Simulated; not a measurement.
# TlBr: energies, forces and stress near the listed structure

Method: DFT PBEsol, scalar-relativistic, plane waves, PAW.

## Step 1: Starting point

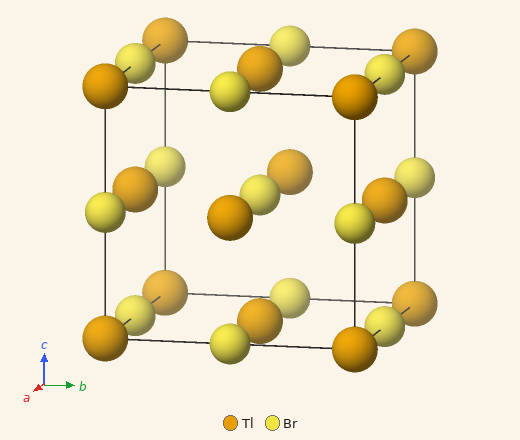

Start, viewed slightly off an axis; thallium amber, bromine yellow. Atoms on the faces are drawn again on the opposite ones. The cell drawn here is the conventional one, which holds 4 of the cells typed in the input.

As a file:

```cif
data_structure
_symmetry_space_group_name_H-M 'Fm-3m'
_symmetry_Int_Tables_number 225
_cell_length_a 6.6841
_cell_length_b 6.6841
_cell_length_c 6.6841
_cell_angle_alpha 90.000
_cell_angle_beta 90.000
_cell_angle_gamma 90.000
_cell_volume 298.62
loop_
_atom_site_label
_atom_site_type_symbol
_atom_site_symmetry_multiplicity
_atom_site_Wyckoff_symbol
_atom_site_fract_x
_atom_site_fract_y
_atom_site_fract_z
_atom_site_occupancy
Tl1 Tl 4 a 0.00000 0.00000 0.00000 1
Br1 Br 4 b 0.50000 0.00000 0.00000 1
```

The structure comes from the Materials Project (structure only).

## Step 2: Strain and moves within the space group

What differs from the listed cell: strain xx, yy, zz, yz, xz, xy = +3.1, +3.1, +3.1, +0.0, +0.0, +0.0 %.

input.yaml

```yaml
crystal:
  lattice:
    - [0.0, 3.446513989, 3.446513989]
    - [3.446513989, 0.0, 3.446513989]
    - [3.446513989, 3.446513989, 0.0]
  atoms:
    - { symbol: Tl, position: [0.0, 0.0, 0.0] }
    - { symbol: Br, position: [0.5, 0.5, 0.5] }
basis:
  ecutwfc: 420
kpoints:
  mp_grid: { grid: [8, 8, 8] }
hamiltonian:
  xc: pbesol
scf:
  occupations: { method: gaussian, width: 0.02 }
output:
  forces: true
  stress: true
  eigenvalues: true
  populations: true
```

Started as:

```
$ dft run input.yaml --threads 1 --pin off --max-ram 1331MiB --backend cpu --events-out ev --progress --plain --runs-dir out
```

Q: Estimate wall time and peak memory on 1 thread of Intel Xeon Platinum 8375C at 2.90GHz (Ice Lake), shared host.

About 2.3 s, with a peak of 0.37 GiB.
